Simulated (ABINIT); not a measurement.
# Bands of MgO along high-symmetry lines

MgO (space group Fm3̄m, No. 225), with a = 4.194 Å. These bands were calculated in ABINIT with the PBE functional (a plane-wave cutoff of 1034 eV). Dots are the computed points. Zero is the top of the valence band.

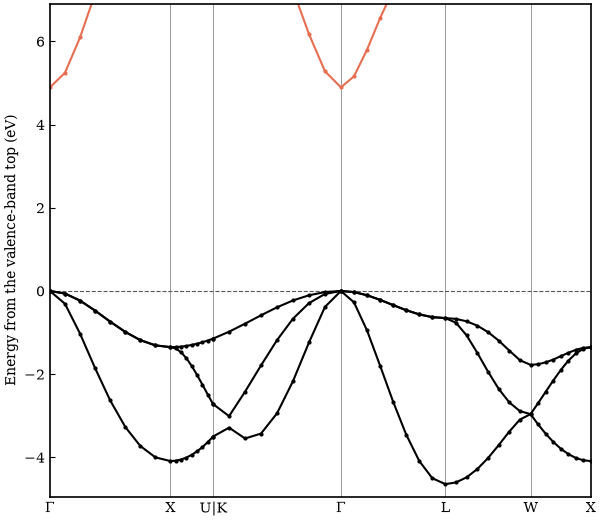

**Where on the path is the highest filled state?** At Γ.

**Where is the bottom of the conduction band?** At Γ.

**Is the gap on this path direct, and how large is it?** Direct, 4.89 eV.

PBE as a rule gives too small a gap, so the measured one is probably larger.

Wall times in the study that this comes from, which may hold more runs than are used here (ABINIT, PBE, MgO, 2 atoms, cutoff 38 Ha), all on 1 thread of Intel Xeon Platinum 8259CL at 2.50GHz (Skylake/Cascade Lake), shared host:

| run | k-mesh | wall time |
| --- | --- | --- |
| SCF | 8×8×8 | 17 s |
| bands | – | 13 s |

Each time is that of one step. Some steps read the files of earlier runs, which need not all be listed here.
